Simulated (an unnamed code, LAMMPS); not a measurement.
**What do other settings change for liquid mixture of acetonitrile and H2O at 300 K (204 atoms)?**

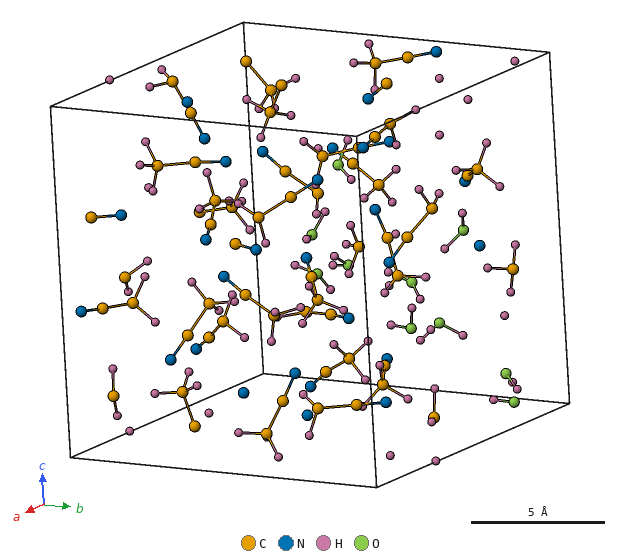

The cell (carbon orange, nitrogen blue, hydrogen pink, oxygen green). Bonds to atoms that aren't drawn are left out. Some periodic images of atoms are drawn too.

Density of this cell: 0.899 g/cm³. The cell holds 204 atoms: 58 C, 29 N, 107 H and 10 O. Cell: a = 13.629 Å, b = 13.629 Å, c = 13.629 Å, α = 90.0°, β = 90.0°, γ = 90.0°. 29 acetonitrile, 10 H2O placed at random, at 0.899 g/cm³; overlaps pushed apart, then 10 ps at 450 K with MMFF94 bonds, angles, torsions, charges and radii (Halgren, J. Comput. Chem. 17, 490 (1996)) in harmonic and 12-6 forms; SPC/E water (Berendsen, Grigera and Straatsma, J. Phys. Chem. 91, 6269 (1987)). Snapshot after 20 ps at 300 K and fixed volume.

Geometry: as built.

Reference run: Kohn-Sham DFT, PBE+D4, PAW (set soft_2), plane waves (unnamed code), cutoff 420 eV, Γ point, fixed occupations.

```
r.m.s. force component                           : 0.9162 eV/Å
pressure                                         : -0.2284 GPa
gap (highest filled to lowest empty level) : 4.122 eV
SCF cycles                                       : 11
time                                             : 10 s on 8 threads of AMD EPYC 9R45, shared host
```

Variants, in no order:
A. basis.ecutwfc = "700 eV" and scf.algorithm = "density_mixing"
B. functional HSE06+D4
C. k-mesh 2×2×2

**Question.** Rank the variants by how far their forces lie from the reference's, least first.

C, A, B.

```tsv
variant	Δ force, r.m.s. (meV/Å)	share of r.m.s. force (%)
C. k-mesh 2×2×2	0.173	0.0189
A. basis.ecutwfc = "700 eV" and scf.algorithm = "density_mixing"	6.53	0.713
B. functional HSE06+D4	485	53.0
```

[Logs are printed without paths, hosts, clocks, repeated set-up lines and the standing remarks that a program may print on its own settings, such as how far it seeks lower states.]

[Hosts, paths, dates, database ids (printed as entryN), source tags and the programs' standing remarks are cut or masked in the printed files.]

[The MMFF94 radii named for the starting cell were scaled by 0.96; in molecules described by MMFF94, hydrogen bound to N, O or S took a small fixed 12-6 site in their place.]
